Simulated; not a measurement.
# Mg₃Sb₂: zone-centre modes as displacements

Mg₃Sb₂ in the trigonal space group P3̄m1, a = 4.554 Å and c = 7.221 Å. The arrows show how the atoms move in three of the vibrations at the zone centre; half a period later all arrows turn round. Modes computed with r²SCAN+rvv10 by finite displacements in a 1 × 1 × 1 supercell (a plane-wave cutoff of 500 eV and 9 × 9 × 6 k-points for the unit cell), at the computed lattice constants.

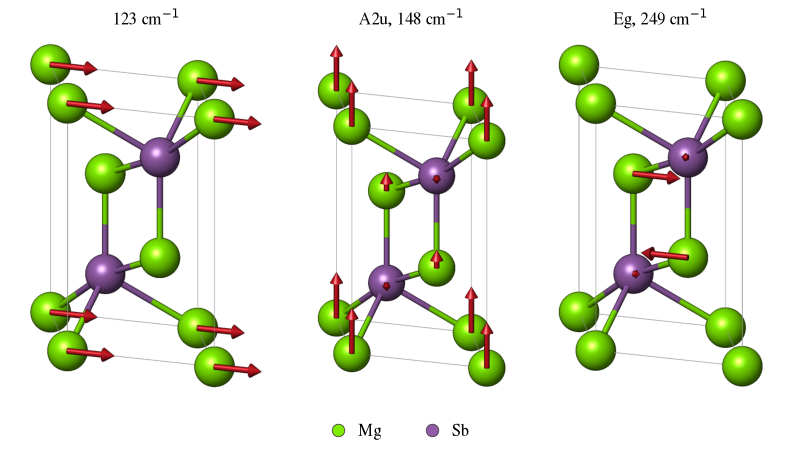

The mode at 123 cm⁻¹ is twofold, so the motion can also point elsewhere; in it Mg has 93 % of the kinetic energy. The A2u mode at 148 cm⁻¹: Mg has 80 % of the kinetic energy. The Eg mode at 249 cm⁻¹ is twofold, so the motion can also point elsewhere; in it Mg has 91 % of the kinetic energy.

Measured cost: 6 min on 4 threads of Intel Xeon at 2.50GHz (Skylake/Cascade Lake), shared host (finite-displacement phonons, r2SCAN+rVV10, Mg3Sb2, 5 atoms, k-mesh 9×9×6, cutoff 500 eV, supercell 1×1×1).
